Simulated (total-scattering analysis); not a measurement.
# Heating rock-salt LiBr: what happens to the pair distribution function

512 atoms of rock-salt LiBr were heated step by step at zero pressure. The method: classical molecular dynamics, Lennard-Jones and Coulomb ion parameters for SPC/E (Joung and Cheatham, J. Phys. Chem. B 112, 9020 (2008)), full charges. On the left stands the X-ray G(r) at four temperatures, each an average over 5.2 ps, on the right the mean square displacement along one direction. The run at 1100 K is left out, neither a sound crystal nor a full liquid.

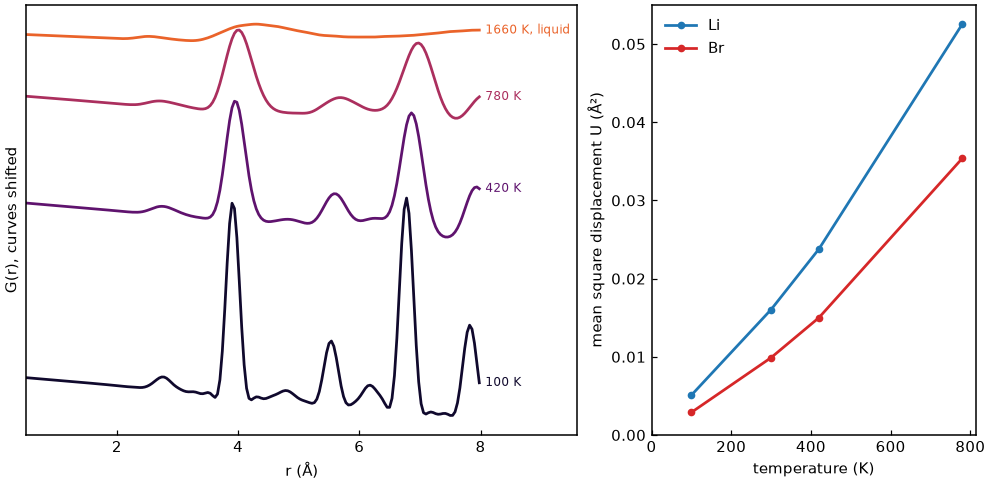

The peaks of G(r) are the distances between atoms; small ripples between them can come from the limited range of Q. Heating makes them wider and lower, since every atom swings further: U of Li grows from 0.016 Å² at 300 K to 0.053 Å² at 780 K. Over that range T rises 2.6-fold and U between 3.3-fold (Li) and 3.6-fold (Br), more than in proportion, since the vibrations aren't quite harmonic. The motion is classical, so U goes to zero with the temperature; real atoms keep their zero-point motion. The crystal still holds at 780 K, and the run at 1660 K is liquid. A periodic crystal has no surface where melting could begin and overheats, so these runs only say that the potential's melting point lies below 1660 K.

Unless a measurement is named, the values are calculated.

Measured cost: 77 s on 1 thread of Arm Neoverse V2, shared host (LAMMPS, dynamics of 58134 steps in all, LiBr, 512 atoms).
